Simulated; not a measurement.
# Zone-centre vibrations of BAs

BAs in the cubic space group F4̄3m; a = 4.732 Å. Zone-centre modes computed with LDA from displaced atoms in supercells that cover a 6 × 6 × 6 mesh of wavevectors (a plane-wave cutoff of 420 eV and 6 × 6 × 6 k-points for the unit cell), at the computed lattice constants. Each line is drawn with a width of 8 cm⁻¹, chosen for the plot; the lines are those of transverse modes, and the longitudinal ones of polar modes lie higher.

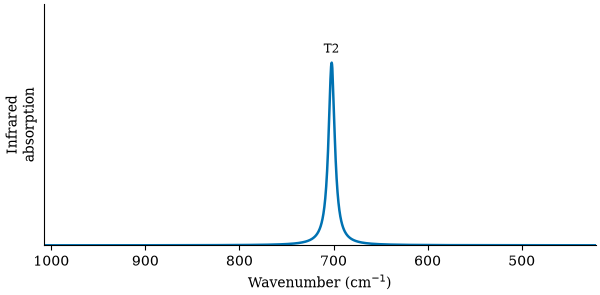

With two atoms in the primitive cell there are 3 optical modes. The two transverse ones lie at 702.0 cm⁻¹; the longitudinal one is lifted by its electric field.

The run (finite-displacement phonons and thermal conductivity, LDA, BAs, 2 atoms in the unit cell, k-mesh 6×6×6, cutoff 420 eV, q-mesh 6×6×6, third-order supercell 3×3×3, dense mesh 23×23×23) took 18 min on 8 threads of Arm Neoverse V1, shared host.
